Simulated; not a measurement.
# Structure of LiF

Griceite (LiF) in the cubic space group Fm3̄m; a = 3.909 Å. Cell and atoms were relaxed with LDA.

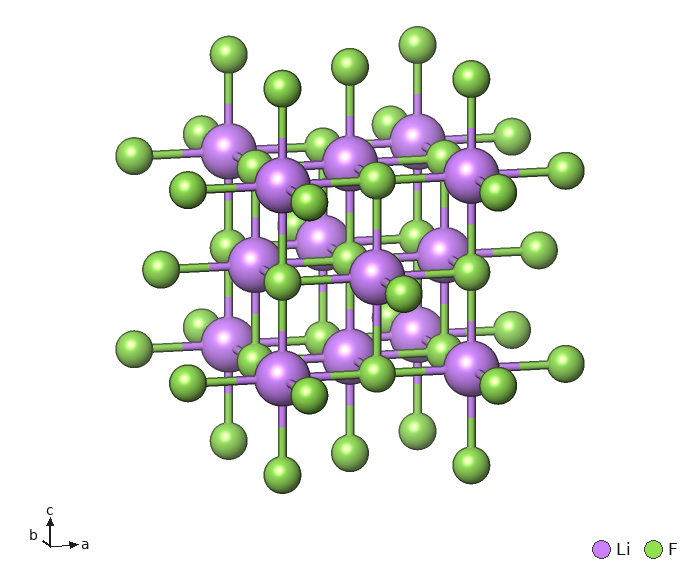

Atoms beyond the cell are drawn where they complete the neighbours of those inside.

Around each Li lie six F, at the corners of a regular octahedron, 1.95 Å away. The LiF₆ octahedra share edges and corners with one another. Each F is bound to six Li. Taken together, the bonds run through the whole crystal in three dimensions.

With 4 formula units in a cell of 59.7 Å³ the density is 2.88 g/cm³.

Run time: 2.1 s on 4 threads of Arm Neoverse V1, shared host (cell relaxation, LDA, LiF, 2 atoms, k-mesh 10×10×10, cutoff 420 eV).
